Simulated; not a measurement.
# How many bands does the GW gap of SrZrS3 (Pnma) need?

How do accuracy and time trade against each other in G0W0 on SrZrS3 (Pnma)?

Calculated with an electronic-structure code; G0W0 on LDA, plane waves, PAW.

### 1. Set-up

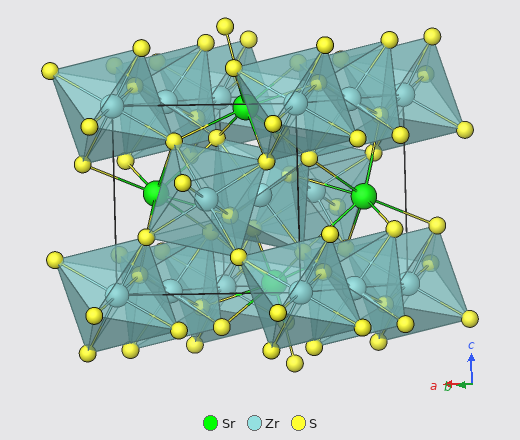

Start, viewed from a free direction; strontium green, zirconium light teal, sulfur yellow. Some periodic images of atoms are drawn too.

Geometry: measured lattice cell, ions relaxed with LDA; the structure entry is the Materials Project's. The runs that relaxed it are not among those shown. The default PAW set here is soft_2. Its files were made with PBE.

### 2. 228 empty bands, screening to 36 eV

Now the one-shot GW correction: screening in the RPA, then the self-energy of the levels asked for.

Contents of input.yaml:

```yaml
crystal:
  lattice:
    - [7.103, 0.0, 0.0]
    - [0.0, 9.758, 0.0]
    - [0.0, 0.0, 6.731]
  atoms:
    - { symbol: Sr, position: [0.0807734356, 0.25, 0.4749539902] }
    - { symbol: Sr, position: [0.4192265644, 0.75, 0.9749539902] }
    - { symbol: Sr, position: [0.5807734356, 0.25, 0.0250460098] }
    - { symbol: Sr, position: [0.9192265644, 0.75, 0.5250460098] }
    - { symbol: Zr, position: [0.0, 0.0, 0.0] }
    - { symbol: Zr, position: [0.5, 0.0, 0.5] }
    - { symbol: Zr, position: [0.5, 0.5, 0.5] }
    - { symbol: Zr, position: [0.0, 0.5, 0.0] }
    - { symbol: S, position: [0.5196191021, 0.75, 0.4027317495] }
    - { symbol: S, position: [0.9803808979, 0.25, 0.9027317495] }
    - { symbol: S, position: [0.0196191021, 0.75, 0.0972682505] }
    - { symbol: S, position: [0.4803808979, 0.25, 0.5972682505] }
    - { symbol: S, position: [0.3026785103, 0.0502321861, 0.1933251805] }
    - { symbol: S, position: [0.1973214897, 0.9497678139, 0.6933251805] }
    - { symbol: S, position: [0.8026785103, 0.4497678139, 0.3066748195] }
    - { symbol: S, position: [0.6973214897, 0.5502321861, 0.8066748195] }
    - { symbol: S, position: [0.3026785103, 0.4497678139, 0.1933251805] }
    - { symbol: S, position: [0.1973214897, 0.5502321861, 0.6933251805] }
    - { symbol: S, position: [0.8026785103, 0.0502321861, 0.3066748195] }
    - { symbol: S, position: [0.6973214897, 0.9497678139, 0.8066748195] }
kpoints:
  mp_grid: { grid: [2, 2, 2] }
hamiltonian:
  xc: lda
scf:
  occupations: { method: fixed }
gw:
  n_empty_bands: 228
  ecut_chi: 36
  qp_bands: [v2, c2]
  qp_kpoints: band_edges
  screening: { model: contour_deformation }
```

Launch:

```
dft run input.yaml --threads 32 --pin off --max-ram 129024MiB --backend cuda --events-out ev --progress --plain --runs-dir out --devices 1 --max-vram 157GiB  # rebuilt from the run's record
```

Numbers of over 12 decimals in the logs are rounded to 6 here.

The program printed:

```text
GPUs: using 1 of 1 available (devices: 1).
Engine: dft, aarch64-unknown-linux-gnu
Pseudopotentials: kind: paw
Pseudopotential: Sr, paw, valence charge 10, recommended cutoff 420 eV (normal), Sr.paw
Pseudopotential: Zr, paw, valence charge 12, recommended cutoff 420 eV (normal), Zr.paw
Pseudopotential: S, paw, valence charge 6, recommended cutoff 420 eV (normal), S.paw
Functional definition: SPW92
  exchange = slater_x
  correlation = pw_c
device memory: the entry about to start is reckoned to put 11.9 GiB on a device that reports 182.5 GiB free (of which the cap on the GPU budget leaves the run 157.0 GiB)
GPU FFT provider: cuFFT
GPU libraries: cuBLAS 13.8.1, cuFFT 12.4.0, cuSOLVER 12.3.2
GPU matrix products: emulated (plane waves: as basis.precision tells), large ones in fixed point in workspaces of 1.00 GiB
Crystal: 20 atoms, lattice volume = 466.533 Å³
Basis set: ecut = 420 eV, 9129 PW (Γ)
Bands: 100, of which v1, the nominal top of the filled ones, is band 80 counted from 1 (79 counted from 0)
Symmetry: 8 space group operations
Space group: Pnma (ITA 62), of the structure as read, at distance tolerance 7.8e-5 Å
k-points: 8
Non-local potential: Sr, projectors of the file, l = 0: 3, l = 1: 2, l = 2: 2
Non-local potential: Zr, projectors of the file, l = 0: 3, l = 1: 2, l = 2: 2, l = 3: 2
Non-local potential: S, projectors of the file, l = 0: 2, l = 1: 2, l = 2: 2
PAW form: soft (Blöchl's): semilocal exchange-correlation on the pseudo side does not see the compensation charge
PAW frozen core: Sr, regenerated for the run's functional, and the local potential with it (the file was generated under x = pbe(κ = 0.804, μ = 0.219515), c = pbe(β = 0.066725))
PAW frozen core: Zr, regenerated for the run's functional, and the local potential with it (the file was generated under x = pbe(κ = 0.804, μ = 0.219515), c = pbe(β = 0.066725))
PAW frozen core: S, regenerated for the run's functional, and the local potential with it (the file was generated under x = pbe(κ = 0.804, μ = 0.219515), c = pbe(β = 0.066725))
PAW one-centre angular grid: Sr, 110 points (default); XC on 64 Gauss nodes
PAW one-centre angular grid: Zr, 590 points (default); XC on 64 Gauss nodes
PAW one-centre angular grid: S, 110 points (default); XC on 64 Gauss nodes
Initial density: superposition of atomic densities (neutral atoms: chi_scale 0, normalization atom), corrected by the library's trained network
Initial wavefunctions: pseudopotential atomic-orbital guess
GPU buffer pool allocated for 155520 grid points (all kernels)
GPU transforms: local potential and band sums: pruned to the plane-wave sphere, on 48×72×45
Functional: x = slater, c = lda
SCF iter   1: F=—  HF=-40558.786402 eV  |F-HF|=—  |Δ(HF+E_count)|=         —  Δρ=6.21e-3  dr2=2.18e-1  ethr=1.77e-3  ⟨swp⟩=5.0  Hψ=3173  notcnv=0  defer=117
preconditioner: auto → Resta (q_TF=auto, 2.283 Å⁻¹)  ε∞=4.6  [insulator: Δε(μ)=0.938 eV  Ē_g=9.890 eV  n_scr=98 (ndim 8)  ℏωp=18.8 eV  f_vac=0.002  ε∞_Penn≈4.6]
SCF iter   2: F=—  HF=-40558.744320 eV  |F-HF|=—  |Δ(HF+E_count)|=   4.21e-2  Δρ=2.87e-3  dr2=2.49e-2  ethr=1.36e-4  ⟨swp⟩=2.2  Hψ=1233  notcnv=0  defer=141
SCF iter   3: F=—  HF=-40558.739336 eV  |F-HF|=—  |Δ(HF+E_count)|=   4.98e-3  Δρ=1.24e-3  dr2=5.78e-3  ethr=1.56e-5  ⟨swp⟩=2.2  Hψ=808  notcnv=0  defer=140
SCF iter   4: F=—  HF=-40558.738243 eV  |F-HF|=—  |Δ(HF+E_count)|=   1.09e-3  Δρ=1.44e-4  dr2=9.48e-5  ethr=3.61e-6  ⟨swp⟩=2.2  Hψ=1225  notcnv=0  defer=138
SCF iter   5: F=—  HF=-40558.738256 eV  |F-HF|=—  |Δ(HF+E_count)|=   1.34e-5  Δρ=2.83e-5  dr2=4.14e-6  ethr=5.93e-8  ⟨swp⟩=2.2  Hψ=1313  notcnv=0  defer=101
SCF iter   6: F=—  HF=-40558.738258 eV  |F-HF|=—  |Δ(HF+E_count)|=   1.48e-6  Δρ=6.40e-6  dr2=2.81e-7  ethr=2.59e-9  ⟨swp⟩=2.5  Hψ=1233  notcnv=0  defer=101
SCF iter   7: F=-40558.738258 eV  HF=-40558.738258 eV  |F-HF|=2.13e-8  |Δ(HF+E_count)|=   7.91e-8  Δρ=1.99e-6  dr2=3.63e-8  ethr=6.25e-11  ⟨swp⟩=16.0  Hψ=4075  notcnv=0
SCF 1 converged in 7 iterations: F = -40558.738258 eV  dr2 = 3.63e-8
  greatest PAW one-centre occupation: 0.997 electrons in one spin orbital (limit 2), on the Zr atom at site 5 (counted from 0), in its partial waves of l = 0
device memory: the entry about to start is reckoned to put 14.4 GiB (of the 15.0 GiB reckoned in all, the device holds 0.6 GiB already) on a device that reports 181.9 GiB free (of which the cap on the GPU budget leaves the run 156.4 GiB)
NSCF: frozen V_eff on 8 k-points
the band table was solved once the SCF had ended and its energy, with any forces and stress, was formed, with the checks that follow a solve (3194 applications of the Hamiltonian). They found nothing against the state; the energy, forces and stress were not computed again (output.eigenvalues in the input reference)
device memory: the entry about to start is reckoned to put 13.5 GiB on a device that reports 182.5 GiB free (of which the cap on the GPU budget leaves the run 157.0 GiB)
NSCF: frozen V_eff on 8 k-points
G₀W₀ screening: q 1/8
[... further progress lines ...]
SCF converged after 7 iterations
Free energy (F): -40558.738258 eV
Harris-Foulkes:  -40558.738258 eV  (|F-HF|=2.13e-8)
Internal energy: -40558.738258 eV  (E = F + TS)
E sigma→0 (E₀):  -40558.738258 eV
Fermi energy:    6.990864 eV
--- Per-component energies (eV) ---
  E_band       = -980.310759
  E_kinetic    = 3607.242528
  E_local      = -7416.336793  (includes V_loc(G=0)·N_el)
  E_nonlocal   = 1501.823741
  E_hartree    = 2185.016142
  E_xc         = -2492.023401
  E_vxc        = -2473.631270  (∫ρ·V_xc dr)
  E_paw        = -28607.601624  (= ΣΔE_a)
  E_vpaw       = -569.444718  (= ΣTr[D̂ρ^β])
  E_aug_tail   = 0.000101  (compensation charges beyond the density's cutoff)
  E_ewald      = -9341.355466
  E_core_change = 4.496516  (= ΣΔE_core)
  E_smearing   = -0.000000  (= −TS)
  E_closure    = 0.000000  (closes the sum)
  Σ components = -40558.738258   (vs F -40558.738258, Δ=0.00e0)
--- Band table (eV; the first three rows and the last of 8) ---
[... rows of the band table ...]
--- G₀W₀: contour deformation, 6 samples at zero and on the imaginary axis and 1 off it, 8 q-points, 228 empty bands' worth ---
  eigenvalues of the whole cell's RPA ε∞ on this k-mesh (on a slab, of 1 + 4πα/V) = 12.3404, 12.9764, 15.2224; static W/v taken at q = 0 is 0.072877
  gw.qp_kpoints: band_edges: 8 of 8 stored k-points solved, in 1 pass; an edge of the gap read off the rows below is read off those points alone
    ik  band        ε_KS         Σx   Σc(E_QP)       V_xc       Z   E_QP_lin       E_QP  E_QP is
     0    79      6.9554   -18.1854     2.6543   -15.8176  0.7373     7.2396     7.2418  root
     0    80      6.9909   -18.1316     2.5636   -15.8694  0.7399     7.2900     7.2923  root
     0    81      8.0409    -9.7241    -4.0170   -14.9731  0.7492     9.3040     9.2730  root
     0    82      8.0819   -10.0630    -3.9104   -15.1693  0.7458     9.3099     9.2778  root
     1    79      6.5714   -17.5635     2.7324   -15.0329  0.7267     6.7721     6.7733  root
     1    80      6.5714   -17.5635     2.7324   -15.0329  0.7267     6.7721     6.7733  root
     1    81      9.0792    -9.4830    -4.4009   -15.0816  0.7359    10.3187    10.2769  root
     1    82      9.0792    -9.4830    -4.4009   -15.0816  0.7359    10.3187    10.2769  root
     2    79      6.7397   -17.8785     2.6412   -15.5067  0.7332     7.0070     7.0091  root
     2    80      6.7397   -17.8785     2.6412   -15.5067  0.7332     7.0070     7.0091  root
     2    81      8.2106    -9.7112    -4.2737   -15.2225  0.7422     9.4848     9.4482  root
     2    82      8.2106    -9.7112    -4.2737   -15.2225  0.7422     9.4848     9.4482  root
     3    79      6.6740   -17.5012     2.6675   -15.0569  0.7292     6.8957     6.8971  root
     3    80      6.6740   -17.5012     2.6675   -15.0569  0.7292     6.8957     6.8971  root
     3    81      9.1602    -9.5294    -4.4059   -15.1304  0.7346    10.3988    10.3552  root
     3    82      9.1602    -9.5294    -4.4059   -15.1304  0.7346    10.3988    10.3552  root
     4    79      6.6496   -17.6530     2.7473   -15.1231  0.7276     6.8656     6.8670  root
     4    80      6.6496   -17.6530     2.7473   -15.1231  0.7276     6.8656     6.8670  root
     4    81      9.0104   -10.5237    -4.0155   -15.7377  0.7341    10.2488    10.2089  root
     4    82      9.0104   -10.5237    -4.0155   -15.7377  0.7341    10.2488    10.2089  root
     5    79      6.6878   -17.9623     2.6715   -15.5503  0.7352     6.9454     6.9472  root
     5    80      6.6878   -17.9623     2.6715   -15.5503  0.7352     6.9454     6.9472  root
     5    81      8.0874    -9.8918    -4.0415   -15.1746  0.7474     9.3605     9.3287  root
     5    82      8.0874    -9.8918    -4.0415   -15.1746  0.7474     9.3605     9.3287  root
     6    79      6.5938   -17.5528     2.7408   -15.0285  0.7270     6.8088     6.8102  root
     6    80      6.5938   -17.5528     2.7408   -15.0285  0.7270     6.8088     6.8102  root
     6    81      9.2458    -9.8106    -4.4191   -15.4519  0.7348    10.5144    10.4680  root
     6    82      9.2458    -9.8106    -4.4191   -15.4519  0.7348    10.5144    10.4680  root
     7    79      6.4745   -17.4479     2.7553   -14.9030  0.7244     6.6835     6.6849  root
     7    80      6.4745   -17.4479     2.7553   -14.9030  0.7244     6.6835     6.6849  root
     7    81      8.9922   -10.5297    -4.0462   -15.7773  0.7322    10.2302    10.1936  root
     7    82      8.9922   -10.5297    -4.0462   -15.7773  0.7322    10.2302    10.1936  root
```

Run time: 4.7 s. Hardware: 1 × NVIDIA GB200 with 32 threads of Arm Neoverse V2, shared host; peak memory 1.9 GiB.

This step gave:

```
bands summed                                 : 308
RPA ε∞ on this mesh (eigenvalues)            : 12.34, 12.98, 15.22
plane waves in the screening matrix          : 225
q-points in the mesh                         : 8
G0W0 gap on the mesh                         : 1.981 eV
k of the valence top                         : 0, 0, 0
k of the conduction bottom                   : 0, 0, 0
starting gap on the mesh                     : 1.050 eV
Z at the valence top                         : 0.7399
Z at the conduction bottom                   : 0.7492
least direct G0W0 gap on the computed points : 1.981 eV
```

The gap on the mesh goes from 1.05 eV to 1.98 eV, a correction of +0.93 eV. Between the two edge states, bare exchange in place of the xc potential would open the gap by 7.51 eV, and correlation takes back 6.58 eV.

### 3. 647 empty bands, screening to 72 eV

Bands and screening cutoff are moved together, since each hides the error of the other.

Edit input.yaml of step 2 so:

```diff
@@ -33,4 +33,4 @@
 gw:
-  n_empty_bands: 228
-  ecut_chi: 36
+  n_empty_bands: 647
+  ecut_chi: 72
   qp_bands: [v2, c2]
```

The program printed:

```text
GPUs: using 1 of 1 available (devices: 1).
[...]
GPU FFT provider: cuFFT
GPU libraries: cuBLAS 13.8.1, cuFFT 12.4.0, cuSOLVER 12.3.2
[...]
Crystal: 20 atoms, lattice volume = 466.533 Å³
Basis set: ecut = 420 eV, 9129 PW (Γ)
Bands: 100, of which v1, the nominal top of the filled ones, is band 80 counted from 1 (79 counted from 0)
Symmetry: 8 space group operations
[...]
k-points: 8
[...]
GPU buffer pool allocated for 155520 grid points (all kernels)
[...]
SCF iter   1: F=—  HF=-40558.786402 eV  |F-HF|=—  |Δ(HF+E_count)|=         —  Δρ=6.21e-3  dr2=2.18e-1  ethr=1.77e-3  ⟨swp⟩=5.0  Hψ=3173  notcnv=0  defer=117
[...]
SCF iter   7: F=-40558.738258 eV  HF=-40558.738258 eV  |F-HF|=2.13e-8  |Δ(HF+E_count)|=   7.91e-8  Δρ=1.99e-6  dr2=3.63e-8  ethr=6.25e-11  ⟨swp⟩=16.0  Hψ=4075  notcnv=0
SCF 1 converged in 7 iterations: F = -40558.738258 eV  dr2 = 3.63e-8
[...]
NSCF: frozen V_eff on 8 k-points
[...]
G₀W₀ screening: q 1/8
[... further progress lines ...]
SCF converged after 7 iterations
Free energy (F): -40558.738258 eV
[...]
Internal energy: -40558.738258 eV  (E = F + TS)
E sigma→0 (E₀):  -40558.738258 eV
Fermi energy:    6.990864 eV
[...]
--- Band table (eV; the first three rows and the last of 8) ---
[... rows of the band table ...]
[...]
bands read: the sum over 727 bands ends inside a degenerate multiplet in 7 slots, whose members it reads at an even weight; the widest, k=6: bands 725 to 728 (counted from 1) at 3/4 each
[...]
0    79      6.9554   -18.1854     2.2666   -15.8176  0.7272     6.8539     6.8542  root
     0    80      6.9909   -18.1316     2.1740   -15.8694  0.7297     6.9024     6.9027  root
     0    81      8.0409    -9.7241    -4.4555   -14.9731  0.7417     8.8600     8.8344  root
     0    82      8.0819   -10.0630    -4.3449   -15.1693  0.7382     8.8664     8.8433  root
     1    79      6.5714   -17.5635     2.3892   -15.0329  0.7167     6.4294     6.4301  root
     1    80      6.5714   -17.5635     2.3892   -15.0329  0.7167     6.4294     6.4301  root
     1    81      9.0792    -9.4830    -4.8249   -15.0816  0.7283     9.8813     9.8530  root
     1    82      9.0792    -9.4830    -4.8249   -15.0816  0.7283     9.8813     9.8530  root
[...]
7    79      6.4745   -17.4479     2.4146   -14.9030  0.7142     6.3436     6.3442  root
     7    80      6.4745   -17.4479     2.4146   -14.9030  0.7142     6.3436     6.3442  root
     7    81      8.9922   -10.5297    -4.4918   -15.7773  0.7241     9.7719     9.7480  root
     7    82      8.9922   -10.5297    -4.4918   -15.7773  0.7241     9.7719     9.7480  root
```

Wall time 9.5 s (1 × NVIDIA GB200 with 32 threads); peak memory 3.2 GiB.

This step gave:

- bands summed: 727
- RPA ε∞ on this mesh (eigenvalues): 12.22, 12.87, 15.10
- plane waves in the screening matrix: 649
- q-points in the mesh: 8
- G0W0 gap on the mesh: 1.932 eV
- k of the valence top: 0, 0, 0
- k of the conduction bottom: 0, 0, 0
- starting gap on the mesh: 1.050 eV
- Z at the valence top: 0.7297
- Z at the conduction bottom: 0.7417
- least direct G0W0 gap on the computed points: 1.932 eV

Against the run with 2×2×2 mesh, 228 empty bands, screening to 36 eV, the gap moves by −0.05 eV.

### 4. 1392 empty bands, screening to 120 eV

Edit input.yaml of step 3 so:

```diff
@@ -33,4 +33,4 @@
 gw:
-  n_empty_bands: 647
-  ecut_chi: 72
+  n_empty_bands: 1392
+  ecut_chi: 120.0
   qp_bands: [v2, c2]
```

The program printed:

```text
GPUs: using 1 of 1 available (devices: 1).
[...]
GPU FFT provider: cuFFT
GPU libraries: cuBLAS 13.8.1, cuFFT 12.4.0, cuSOLVER 12.3.2
[...]
Crystal: 20 atoms, lattice volume = 466.533 Å³
Basis set: ecut = 420 eV, 9129 PW (Γ)
Bands: 100, of which v1, the nominal top of the filled ones, is band 80 counted from 1 (79 counted from 0)
Symmetry: 8 space group operations
[...]
k-points: 8
[...]
1    82      9.0792    -9.4830    -5.0029   -15.0816  0.7252     9.6895     9.6749  root
[...]
7    79      6.4745   -17.4479     2.1906   -14.9030  0.7106     6.1155     6.1202  root
     7    80      6.4745   -17.4479     2.1906   -14.9030  0.7106     6.1155     6.1202  root
     7    81      8.9922   -10.5297    -4.6900   -15.7773  0.7205     9.5604     9.5498  root
     7    82      8.9922   -10.5297    -4.6900   -15.7773  0.7205     9.5604     9.5498  root
[key lines of the parts left out:]
SCF converged after 7 iterations
Free energy (F): -40558.738258 eV
Fermi energy:    6.990864 eV
```

It took 25 s on 1 × NVIDIA GB200 with 32 threads; peak memory 5.9 GiB.

This step gave:

| Item | Value |
| --- | --- |
| bands summed | 1472 |
| RPA ε∞ on this mesh (eigenvalues) | 12.21, 12.86, 15.08 |
| plane waves in the screening matrix | 1401 |
| G0W0 gap on the mesh | 2.021 eV |
| k of the valence top | 0, 0, 0 |
| k of the conduction bottom | 0, 0, 0 |
| starting gap on the mesh | 1.050 eV |
| least direct G0W0 gap on the computed points | 2.021 eV |

Against the run with 2×2×2 mesh, 647 empty bands, screening to 72 eV, the gap moves by +0.09 eV.

### 5. Changing the frequency model: 2×2×2 mesh, 647 empty bands, screening to 72 eV, plasmon pole

A plasmon pole stands in for the full frequency dependence of the screening; this run shows what that costs in accuracy. Bands and cutoff differ from the step before, so it is read against an earlier run that matches them.

Edit input.yaml of step 4 so:

```diff
@@ -33,6 +33,6 @@
 gw:
-  n_empty_bands: 1392
-  ecut_chi: 120.0
+  n_empty_bands: 647
+  ecut_chi: 72
   qp_bands: [v2, c2]
   qp_kpoints: band_edges
-  screening: { model: contour_deformation }
+  screening: { model: godby_needs }
```

The program printed:

```text
GPUs: using 1 of 1 available (devices: 1).
[...]
GPU FFT provider: cuFFT
GPU libraries: cuBLAS 13.8.1, cuFFT 12.4.0, cuSOLVER 12.3.2
[...]
Crystal: 20 atoms, lattice volume = 466.533 Å³
Basis set: ecut = 420 eV, 9129 PW (Γ)
Bands: 100, of which v1, the nominal top of the filled ones, is band 80 counted from 1 (79 counted from 0)
Symmetry: 8 space group operations
[...]
k-points: 8
[...]
1    82      9.0792    -9.4830    -4.7384   -15.0816  0.7756     9.9423     9.9394  root
[...]
7    79      6.4745   -17.4479     2.4110   -14.9030  0.7646     6.3405     6.3406  root
     7    80      6.4745   -17.4479     2.4110   -14.9030  0.7646     6.3405     6.3406  root
     7    81      8.9922   -10.5297    -4.4030   -15.7773  0.7736     9.8425     9.8367  root
     7    82      8.9922   -10.5297    -4.4030   -15.7773  0.7736     9.8425     9.8367  root
[key lines of the parts left out:]
SCF converged after 7 iterations
Free energy (F): -40558.738258 eV
Fermi energy:    6.990864 eV
```

The job ended after 9.1 s (1 × NVIDIA GB200 with 32 threads; peak memory 3 GiB).

Numbers from this step:

| Quantity | Value |
| --- | --- |
| bands summed | 727 |
| plasmon-pole fit frequency | 21.75 eV |
| RPA ε∞ on this mesh (eigenvalues) | 12.22, 12.87, 15.10 |
| plane waves in the screening matrix | 649 |
| G0W0 gap on the mesh | 1.962 eV |
| k of the valence top | 0, 0, 0 |
| k of the conduction bottom | 0, 0, 0 |
| starting gap on the mesh | 1.050 eV |
| least direct G0W0 gap on the computed points | 1.962 eV |

Against the run with 2×2×2 mesh, 647 empty bands, screening to 72 eV, the gap moves by +0.03 eV.

(Part 1 of 2 ends here.)

[Paths, hosts, dates, memory and timing lines, banners, echoed tables and standing remarks are left out of the program output.]

[Logs are printed without paths, hosts, clocks, repeated set-up lines and the standing remarks that a program may print on its own settings, such as how far it seeks lower states.]

[Runs of the session that timed out or met a known fault of the program may be left out.]

[Cells called generated may have been cut or substituted from an entry of the Crystallography Open Database or the Materials Project.]

[Hosts, paths, dates, database ids (printed as entryN), source tags and the programs' standing remarks are cut or masked in the printed files.]
